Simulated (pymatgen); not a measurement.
# RuP₃O₉ with part of its P replaced by As

RuP₃O₉ in the monoclinic space group C2/c; a = 13.329 Å, b = 6.587 Å, c = 9.593 Å and β = 126.4° (computed by DFT). Kinematic patterns for Cu Kα radiation (1.5418 Å), with 5 %, 20 % and 40 % of the P atoms replaced at random by As. Each pattern is scaled to its strongest line.

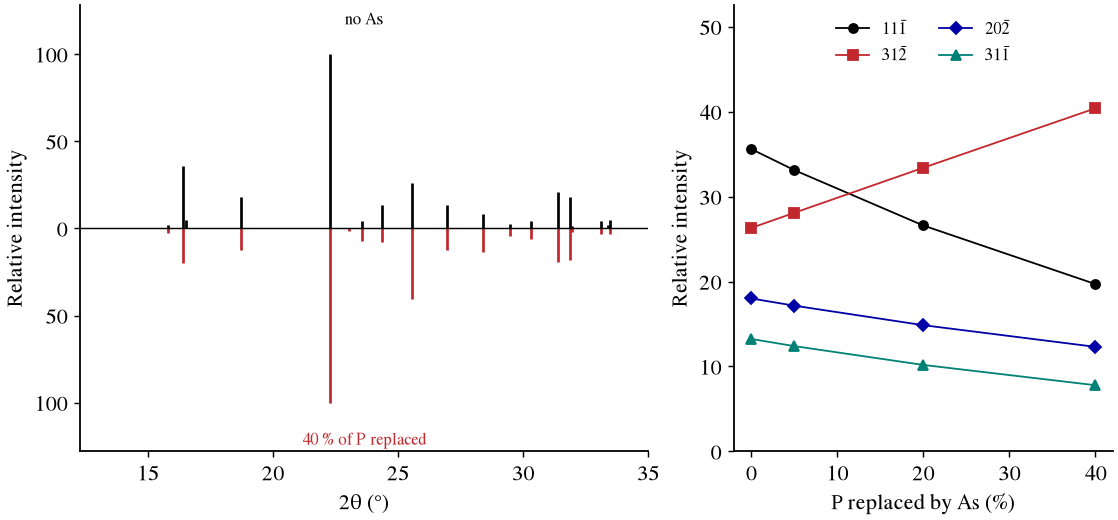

(111̄) at 16.39° changes most, from 36 % of the strongest line to 20 %. As has 33 electrons, P 15, so the site scatters X-rays more strongly, and lines in which it adds to or cancels the other atoms grow or fade. The cell was kept fixed, so the lines stay where they are; in a real solid solution the lattice constants would change too and shift them. Whether RuP₃O₉ takes this structure at room conditions isn't tested here.

What the underlying runs cost (pymatgen, X-ray powder pattern, P3RuO9): 4 runs, 1 to 1.1 s each, on 1 thread of Intel Xeon 6975P-C (Granite Rapids), shared host.
